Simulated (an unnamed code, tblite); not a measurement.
# The cluster Zn₂O₂: which spin state is lowest

Aim: set other spin states of the cluster Zn₂O₂ against its singlet, on many levels of theory.

Program: unnamed code, Gaussian basis. Level of theory: as each input shows. These are calculated values, not measurements.

The runs, in order: triplet, relaxed (GFN1-xTB, GFN2-xTB, PBE0-D4/def2-TZVP, PBE-D4/def2-TZVP, r2SCAN-D4/def2-TZVP, r2SCANh-D4/def2-TZVP, BLYP-D4/def2-TZVP, B3LYP-D4/def2-TZVP, HSE06-D4/def2-TZVP, B2PLYP/def2-TZVP, HF/STO-3G, MP2/def2-TZVP, RPA/def2-TZVP); quintet, relaxed (GFN1-xTB, GFN2-xTB, PBE0-D4/def2-TZVP, PBE-D4/def2-TZVP, r2SCAN-D4/def2-TZVP, r2SCANh-D4/def2-TZVP, BLYP-D4/def2-TZVP, B3LYP-D4/def2-TZVP, HSE06-D4/def2-TZVP, B2PLYP/def2-TZVP, HF/STO-3G, MP2/def2-TZVP, RPA/def2-TZVP); broken-symmetry singlet, at the geometry of the singlet (PBE0-D4/def2-TZVP, PBE-D4/def2-TZVP, r2SCAN-D4/def2-TZVP); the singlet's energies come from earlier runs.

**1. The structure**

The singlet was relaxed beforehand with PBE0-D4/def2-SVP. At that level it is the lowest of the isomers that a small search found.

4 atoms, charge 0, spin multiplicity 1.

Atoms are counted from 1 here; the program's logs count them from 0.

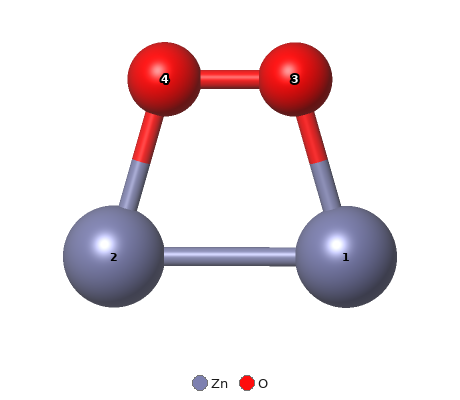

The geometry (zinc blue, oxygen red); atoms are numbered from 1 in the order of the file.

**2. Relaxing the triplet**

Input file in.yaml:

```yaml
crystal:
  periodic: [false, false, false]
  atoms:
    - {symbol: Zn, position_ang: [0.022264, 0.914022, -1.238151]}
    - {symbol: Zn, position_ang: [-1.345201, -0.744031, -0.076144]}
    - {symbol: O, position_ang: [1.046090, 0.381390, 0.330318]}
    - {symbol: O, position_ang: [0.276847, -0.551382, 0.983978]}
basis:
  gaussian: {orbitals: def2-SVP}
magnetization: {spin_polarized: true, initial_magnetization: 2}
hamiltonian: {xc: pbe0, dispersion: d4}
scf: {omitted_lower_state_checks: [starts]}
output: {orbitals: {seedname: orbitals}}
relax: {f_tol: 0.02, max_steps: 100}
```

Started as:

```console
$ dft run in.yaml --threads 2 --pin off --events-out ev --progress --plain --max-ram 4352MiB
```

Standard output (excerpt; [...] marks lines left out):

```text
Functional definition: PBE0
  name "PBE0"
  cite "Adamo & Barone, J. Chem. Phys. 110, 6158 (1999) doi:10.1063/1.478522"
  cite "Perdew, Burke & Ernzerhof, Phys. Rev. Lett. 77, 3865 (1996) doi:10.1103/PhysRevLett.77.3865"
  parent pbe
[...]
905 factors; integrals over basis functions are off by at most 2.8e-4 eV
[...]
mean field -100894.58539002 eV, -3707.8076242770 hartree, gradient 2.7e-5 eV, S^2 2.024658; 0 other end points of the search recorded, 0 dependent functions left out
[...]
reference -100894.58542519 eV, -3707.8076255695 hartree; 39, 37 occupied and 51, 53 virtual orbitals, 905 factors
[...]
mean field -100895.06167836 eV, -3707.8251275507 hartree, gradient 2.6e-5 eV, S^2 2.020634; 0 other end points of the search recorded, 0 dependent functions left out
[...]
reference -100895.06171370 eV, -3707.8251288492 hartree; 39, 37 occupied and 51, 53 virtual orbitals, 905 factors
Total energy: -100895.13321838 eV, -3707.8277565980 hartree
Atom 0 at    -0.025696     0.968590    -1.352308 Å, force     0.011578     0.013908    -0.009665 eV/Å
Atom 1 at    -1.465330    -0.777000    -0.128979 Å, force    -0.011389    -0.013932     0.009853 eV/Å
Atom 2 at     1.101175     0.335446     0.438418 Å, force     0.000319     0.000523    -0.000445 eV/Å
Atom 3 at     0.389852    -0.527037     1.042869 Å, force    -0.000509    -0.000499     0.000257 eV/Å
Dipole moment:    -0.306023     0.039322    -0.304023 e Å
Checks for a lower state left out: starts
```

Run time: 33 s. Hardware: 2 threads of Arm Neoverse V1, shared host.

Step by step:

```csv
step,energy from step 1 (eV),largest force component (eV/Å)
1,0.0000,2.8604
2,-0.2609,1.7691
3,-0.4514,0.4340
4,-0.4585,0.7567
5,-0.4749,0.0415
6,-0.4750,0.0139
```

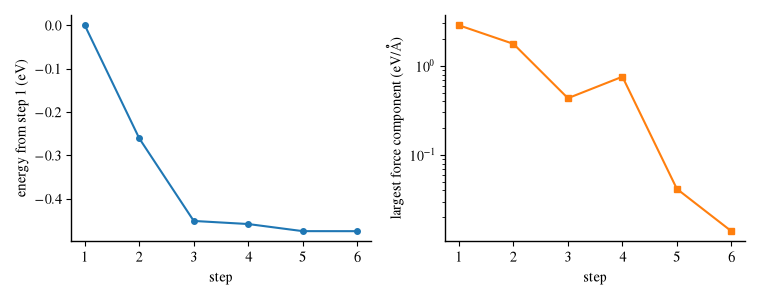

Energy and force, step by step.

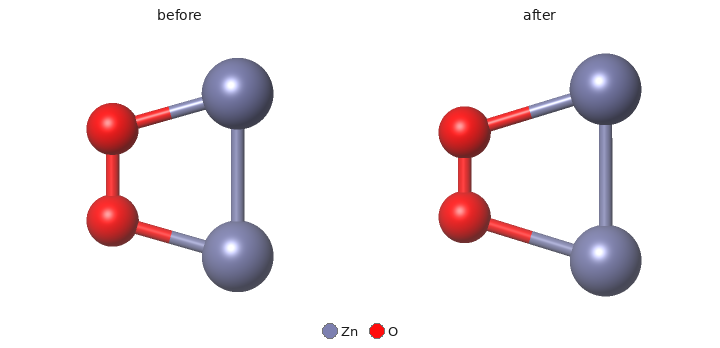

Before and after, at one scale.

Close pairs (by a distance rule), those that changed most:

```csv
bond,before (Å),after (Å),change (Å)
Zn2–O4,1.947,2.208,+0.261
Zn1–O3,1.947,2.208,+0.261
Zn1–Zn2,2.443,2.572,+0.129
O3–O4,1.374,1.271,-0.104
```

**3. Triplet, first pass, PBE0-D4/def2-SVP**

start.molden holds the orbitals of an earlier run on this state, given as this run's starting guess.

Input file in.yaml:

```yaml
crystal:
  periodic: [false, false, false]
  atoms:
    - {symbol: Zn, position_ang: [-0.025696, 0.968590, -1.352308]}
    - {symbol: Zn, position_ang: [-1.465330, -0.777000, -0.128979]}
    - {symbol: O, position_ang: [1.101175, 0.335446, 0.438418]}
    - {symbol: O, position_ang: [0.389852, -0.527037, 1.042869]}
basis:
  gaussian: {orbitals: def2-SVP, initial_orbitals: start.molden}
magnetization: {spin_polarized: true, initial_magnetization: 2}
hamiltonian: {xc: pbe0, dispersion: d4}
output: {orbitals: {seedname: orbitals}}
```

The command is unchanged.

Standard output (excerpt; [...] marks lines left out):

```text
Functional definition: PBE0
  name "PBE0"
  cite "Adamo & Barone, J. Chem. Phys. 110, 6158 (1999) doi:10.1063/1.478522"
  cite "Perdew, Burke & Ernzerhof, Phys. Rev. Lett. 77, 3865 (1996) doi:10.1103/PhysRevLett.77.3865"
  parent pbe
[...]
860 factors; integrals over basis functions are off by at most 4.5e-4 eV
[...]
mean field -100895.06161999 eV, -3707.8251254056 hartree, gradient 2.1e-5 eV, S^2 2.020634; 2 other end points of the search recorded, 0 dependent functions left out
reference -100895.06165532 eV, -3707.8251267041 hartree; 39, 37 occupied and 51, 53 virtual orbitals, 860 factors
Total energy: -100895.13316001 eV, -3707.8277544528 hartree
```

Wall time 5 s (2 threads of Arm Neoverse V1, shared host).

From the report: HOMO -5.09 eV, LUMO -2.79 eV (over both spins); ⟨S²⟩ 2.021 (pure: 2.00).

**4. Triplet, GFN1-xTB**

Tight binding, by tblite at 300 K electronic temperature and without a spin-polarisation term:

```python
tblite.interface.Calculator('GFN1-xTB', numbers, positions, charge=0, uhf=2).singlepoint()
```

Energy -295.4531 eV.

**5. Triplet, GFN2-xTB**

Tight binding, by tblite at 300 K electronic temperature and without a spin-polarisation term:

```python
tblite.interface.Calculator('GFN2-xTB', numbers, positions, charge=0, uhf=2).singlepoint()
```

Energy -247.6346 eV.

**6. Triplet, PBE0-D4/def2-TZVP**

Edit in.yaml of step 3 so:

```diff
@@ -8,5 +8,6 @@
 basis:
-  gaussian: {orbitals: def2-SVP, initial_orbitals: start.molden}
+  gaussian: {orbitals: def2-TZVP, initial_orbitals: start.molden}
 magnetization: {spin_polarized: true, initial_magnetization: 2}
 hamiltonian: {xc: pbe0, dispersion: d4}
+scf: {omitted_lower_state_checks: [starts]}
 output: {orbitals: {seedname: orbitals}}
```

Same command.

Standard output (excerpt; [...] marks lines left out):

```text
Functional definition: PBE0
  name "PBE0"
  cite "Adamo & Barone, J. Chem. Phys. 110, 6158 (1999) doi:10.1063/1.478522"
  cite "Perdew, Burke & Ernzerhof, Phys. Rev. Lett. 77, 3865 (1996) doi:10.1103/PhysRevLett.77.3865"
  parent pbe
[...]
1233 factors; integrals over basis functions are off by at most 7.0e-4 eV
[...]
mean field -100914.09189028 eV, -3708.5244749396 hartree, gradient 3.6e-5 eV, S^2 2.025995; 0 other end points of the search recorded, 0 dependent functions left out
reference -100914.09191895 eV, -3708.5244759933 hartree; 39, 37 occupied and 119, 121 virtual orbitals, 1233 factors
Total energy: -100914.16342364 eV, -3708.5271037421 hartree
Checks for a lower state left out: starts
```

Wall time 8 s (2 threads of Arm Neoverse V1, shared host).

From the report: HOMO -5.38 eV, LUMO -3.03 eV (over both spins); ⟨S²⟩ 2.026 (pure: 2.00).

**7. Triplet, PBE-D4/def2-TZVP**

Edit in.yaml of step 6 so:

```diff
@@ -10,3 +10,3 @@
 magnetization: {spin_polarized: true, initial_magnetization: 2}
-hamiltonian: {xc: pbe0, dispersion: d4}
+hamiltonian: {xc: pbe, dispersion: d4}
 scf: {omitted_lower_state_checks: [starts]}
```

The command is unchanged.

Standard output (excerpt; [...] marks lines left out):

```text
Functional definition: PBE
  name "PBE"
  cite "Perdew, Burke & Ernzerhof, Phys. Rev. Lett. 77, 3865 (1996) doi:10.1103/PhysRevLett.77.3865"
  parent pbe
[...]
1222 factors; their error is unknown
[...]
mean field -100913.86828954 eV, -3708.5162577641 hartree, gradient 1.2e-5 eV, S^2 2.008095; 0 other end points of the search recorded, 0 dependent functions left out
reference -100913.86832765 eV, -3708.5162591643 hartree; 39, 37 occupied and 119, 121 virtual orbitals, 1222 factors
Total energy: -100913.95399680 eV, -3708.5194074477 hartree
Checks for a lower state left out: starts
```

Wall time 4.5 s (2 threads of Arm Neoverse V1, shared host).

Report: HOMO -4.54 eV, LUMO -4.32 eV (over both spins); ⟨S²⟩ 2.008 (pure: 2.00).

**8. Triplet, r2SCAN-D4/def2-TZVP**

Edit in.yaml of step 7 so:

```diff
@@ -10,3 +10,3 @@
 magnetization: {spin_polarized: true, initial_magnetization: 2}
-hamiltonian: {xc: pbe, dispersion: d4}
+hamiltonian: {xc: r2scan, dispersion: d4}
 scf: {omitted_lower_state_checks: [starts]}
```

Same command.

Standard output (excerpt; [...] marks lines left out):

```text
Functional definition: r2SCAN
  name "r2SCAN"
  cite "Furness, Kaplan, Ning, Perdew & Sun, J. Phys. Chem. Lett. 11, 8208 (2020) doi:10.1021/acs.jpclett.0c02405"
  cite "Furness, Kaplan, Ning, Perdew & Sun, J. Phys. Chem. Lett. 11, 9248 (2020) doi:10.1021/acs.jpclett.0c03077"
  parent r2scan
[...]
1222 factors; their error is unknown
[...]
mean field -100929.33919735 eV, -3709.0848031394 hartree, gradient 1.4e-5 eV, S^2 2.029736; 0 other end points of the search recorded, 0 dependent functions left out
reference -100929.33921500 eV, -3709.0848037880 hartree; 39, 37 occupied and 119, 121 virtual orbitals, 1222 factors
Total energy: -100929.35671028 eV, -3709.0854467276 hartree
Checks for a lower state left out: starts
```

Run time: 11 s. Hardware: 2 threads of Arm Neoverse V1, shared host.

Report: HOMO -4.87 eV, LUMO -3.85 eV (over both spins); ⟨S²⟩ 2.030 (pure: 2.00).

**9. Triplet, r2SCANh-D4/def2-TZVP**

Edit in.yaml of step 8 so:

```diff
@@ -10,3 +10,3 @@
 magnetization: {spin_polarized: true, initial_magnetization: 2}
-hamiltonian: {xc: r2scan, dispersion: d4}
+hamiltonian: {xc: {name: r2SCANh}, dispersion: d4}
 scf: {omitted_lower_state_checks: [starts]}
```

The command is unchanged.

Standard output (excerpt; [...] marks lines left out):

```text
Functional definition: r2SCANh
  name "r2SCANh"
  cite "Bursch, Neugebauer, Ehlert & Grimme, J. Chem. Phys. 156, 134105 (2022) doi:10.1063/5.0086040"
  cite "Furness, Kaplan, Ning, Perdew & Sun, J. Phys. Chem. Lett. 11, 8208 (2020) doi:10.1021/acs.jpclett.0c02405"
  cite "Furness, Kaplan, Ning, Perdew & Sun, J. Phys. Chem. Lett. 11, 9248 (2020) doi:10.1021/acs.jpclett.0c03077"
  parent r2scan
[...]
1252 factors; their error is unknown
[...]
mean field -100928.06168420 eV, -3709.0378553972 hartree, gradient 1.5e-5 eV, S^2 2.038361; 0 other end points of the search recorded, 0 dependent functions left out
reference -100928.06170024 eV, -3709.0378559863 hartree; 39, 37 occupied and 119, 121 virtual orbitals, 1252 factors
Total energy: -100928.08092502 eV, -3709.0385624842 hartree
Checks for a lower state left out: starts
```

Run time: 14 s. Hardware: 2 threads of Arm Neoverse V1, shared host; peak memory 0.64 GiB.

Report: HOMO -5.20 eV, LUMO -3.26 eV (over both spins); ⟨S²⟩ 2.038 (pure: 2.00).

**10. Triplet, BLYP-D4/def2-TZVP**

Edit in.yaml of step 9 so:

```diff
@@ -10,3 +10,3 @@
 magnetization: {spin_polarized: true, initial_magnetization: 2}
-hamiltonian: {xc: {name: r2SCANh}, dispersion: d4}
+hamiltonian: {xc: {name: BLYP}, dispersion: d4}
 scf: {omitted_lower_state_checks: [starts]}
```

Same command.

Standard output (excerpt; [...] marks lines left out):

```text
Functional definition: BLYP
  name "BLYP"
  cite "Becke, Phys. Rev. A 38, 3098 (1988) doi:10.1103/PhysRevA.38.3098"
  cite "Lee, Yang & Parr, Phys. Rev. B 37, 785 (1988) doi:10.1103/PhysRevB.37.785"
[...]
1222 factors; their error is unknown
[...]
mean field -100937.01350673 eV, -3709.3668288074 hartree, gradient 1.6e-5 eV, S^2 2.006586; 0 other end points of the search recorded, 0 dependent functions left out
reference -100937.01378920 eV, -3709.3668391880 hartree; 39, 37 occupied and 119, 121 virtual orbitals, 1222 factors
Total energy: -100937.20504900 eV, -3709.3738678560 hartree
Checks for a lower state left out: starts
```

Wall time 4.5 s (2 threads of Arm Neoverse V1, shared host).

From the report: HOMO -4.46 eV, LUMO -4.30 eV (over both spins); ⟨S²⟩ 2.007 (pure: 2.00).

**11. Triplet, B3LYP-D4/def2-TZVP**

Edit in.yaml of step 10 so:

```diff
@@ -10,3 +10,3 @@
 magnetization: {spin_polarized: true, initial_magnetization: 2}
-hamiltonian: {xc: {name: BLYP}, dispersion: d4}
+hamiltonian: {xc: {name: B3LYP}, dispersion: d4}
 scf: {omitted_lower_state_checks: [starts]}
```

Launched as before.

Standard output (excerpt; [...] marks lines left out):

```text
Functional definition: B3LYP
  name "B3LYP"
  cite "Stephens, Devlin, Chabalowski & Frisch, J. Phys. Chem. 98, 11623 (1994) doi:10.1021/j100096a001"
  cite "Becke, Phys. Rev. A 38, 3098 (1988) doi:10.1103/PhysRevA.38.3098"
  cite "Lee, Yang & Parr, Phys. Rev. B 37, 785 (1988) doi:10.1103/PhysRevB.37.785"
  cite "Vosko, Wilk & Nusair, Can. J. Phys. 58, 1200 (1980) doi:10.1139/p80-159"
[...]
1352 factors; their error is unknown
[...]
mean field -100934.84133120 eV, -3709.2870028288 hartree, gradient 5.5e-5 eV, S^2 2.016502; 0 other end points of the search recorded, 0 dependent functions left out
reference -100934.84154246 eV, -3709.2870105927 hartree; 39, 37 occupied and 119, 121 virtual orbitals, 1352 factors
Total energy: -100934.98425976 eV, -3709.2922553567 hartree
Checks for a lower state left out: starts
```

Run time: 8 s. Hardware: 2 threads of Arm Neoverse V1, shared host; peak memory 0.6 GiB.

From the report: HOMO -5.28 eV, LUMO -3.40 eV (over both spins); ⟨S²⟩ 2.017 (pure: 2.00).

**12. Triplet, HSE06-D4/def2-TZVP**

Edit in.yaml of step 11 so:

```diff
@@ -10,3 +10,3 @@
 magnetization: {spin_polarized: true, initial_magnetization: 2}
-hamiltonian: {xc: {name: B3LYP}, dispersion: d4}
+hamiltonian: {xc: hse06, dispersion: d4}
 scf: {omitted_lower_state_checks: [starts]}
```

Launched as before.

Standard output (excerpt; [...] marks lines left out):

```text
Functional definition: HSE06
  name "HSE06"
  cite "Heyd, Scuseria & Ernzerhof, J. Chem. Phys. 118, 8207 (2003) doi:10.1063/1.1564060"
  cite "Krukau, Vydrov, Izmaylov & Scuseria, J. Chem. Phys. 125, 224106 (2006) doi:10.1063/1.2404663"
  cite "Heyd & Scuseria, J. Chem. Phys. 120, 7274 (2004) doi:10.1063/1.1668634"
  cite "Ernzerhof & Perdew, J. Chem. Phys. 109, 3313 (1998) doi:10.1063/1.476928"
[...]
1233 factors; integrals over basis functions are off by at most 7.0e-4 eV
60 factors; integrals over basis functions are off by at most 1.7e-5 eV
[...]
mean field -100913.85423094 eV, -3708.5157411199 hartree, gradient 2.4e-5 eV, S^2 2.024535; 0 other end points of the search recorded, 0 dependent functions left out
reference -100913.85426914 eV, -3708.5157425239 hartree; 39, 37 occupied and 119, 121 virtual orbitals, 1233 factors
Total energy: -100913.92159535 eV, -3708.5182167164 hartree
Checks for a lower state left out: starts
```

Run time: 8 s. Hardware: 2 threads of Arm Neoverse V1, shared host.

Report: HOMO -4.99 eV, LUMO -3.39 eV (over both spins); ⟨S²⟩ 2.025 (pure: 2.00).

**13. Triplet, B2PLYP/def2-TZVP**

Edit in.yaml of step 12 so:

```diff
@@ -10,4 +10,4 @@
 magnetization: {spin_polarized: true, initial_magnetization: 2}
-hamiltonian: {xc: hse06, dispersion: d4}
+hamiltonian: {xc: {name: B2PLYP}}
+correlation: {frozen_orbitals: {O: 1, Zn: 9}}
 scf: {omitted_lower_state_checks: [starts]}
-output: {orbitals: {seedname: orbitals}}
```

Launched as before.

Standard output (excerpt; [...] marks lines left out):

```text
Functional definition: B2PLYP
  name "B2PLYP"
  cite "Grimme, J. Chem. Phys. 124, 034108 (2006) doi:10.1063/1.2148954"
  cite "Becke, Phys. Rev. A 38, 3098 (1988) doi:10.1103/PhysRevA.38.3098"
  cite "Lee, Yang & Parr, Phys. Rev. B 37, 785 (1988) doi:10.1103/PhysRevB.37.785"
[...]
1233 factors; integrals over basis functions are off by at most 7.0e-4 eV
[...]
mean field -100901.45663426 eV, -3708.0601378451 hartree, gradient 3.7e-6 eV, S^2 2.056378; 0 other end points of the search recorded, 0 dependent functions left out
20 core orbitals not correlated: weight in the atoms' cores, before any rotation towards them, 1.000 or more for the frozen orbitals, at most 0.000 for the correlated occupied ones
reference -100901.45676667 eV, -3708.0601427113 hartree; 19, 17 occupied and 119, 121 virtual orbitals, 1233 factors
second order -41.70305599 eV of doubles, -0.00000000 eV of singles
Total energy: -100912.71659179 eV, -3708.4739336522 hartree
Checks for a lower state left out: starts
```

It took 12 s on 2 threads of Arm Neoverse V1, shared host.

⟨S²⟩ 2.056 (pure: 2.00).

(Part 1 of 3 ends here.)
